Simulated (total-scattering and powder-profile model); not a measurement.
# What X-rays and neutrons weigh differently in Mn₂Ga₅

Mn₂Ga₅ in the tetragonal space group P4/mbm; a = 8.859 Å and c = 2.709 Å. Both functions were computed from this structure, cut at Q = 20 Å⁻¹.

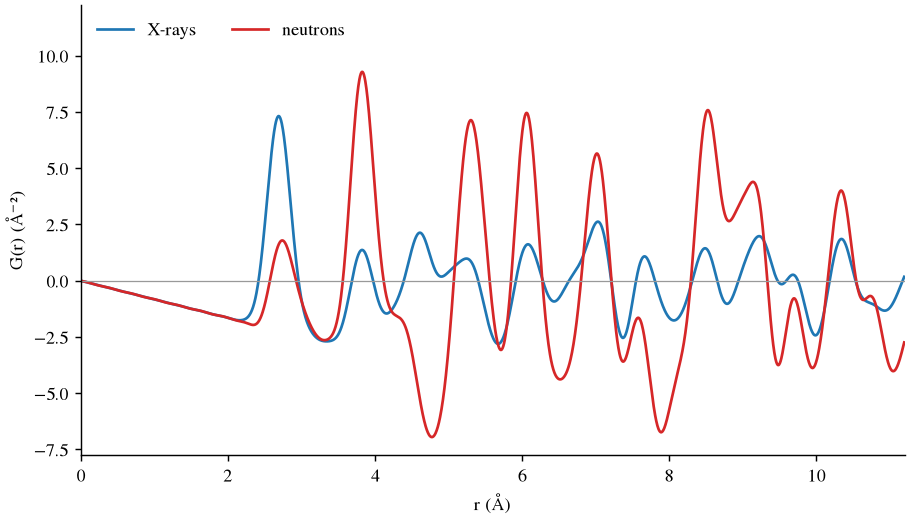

Every pair of atoms contributes at the same distance to both curves, but not with the same weight, since it counts by the product of what both atoms scatter. Mn–Ga pairs, nearest at 2.61 Å, have a weight of 0.90 with X-rays and −1.59 with neutrons (1 would be a pair of average scatterers). With a negative weight such pairs lower the curve where they lie. X-rays weigh atoms by their electrons (Ga 31 and Mn 25), neutrons by nuclear scattering lengths (Ga 7.3 fm and Mn −3.7 fm).
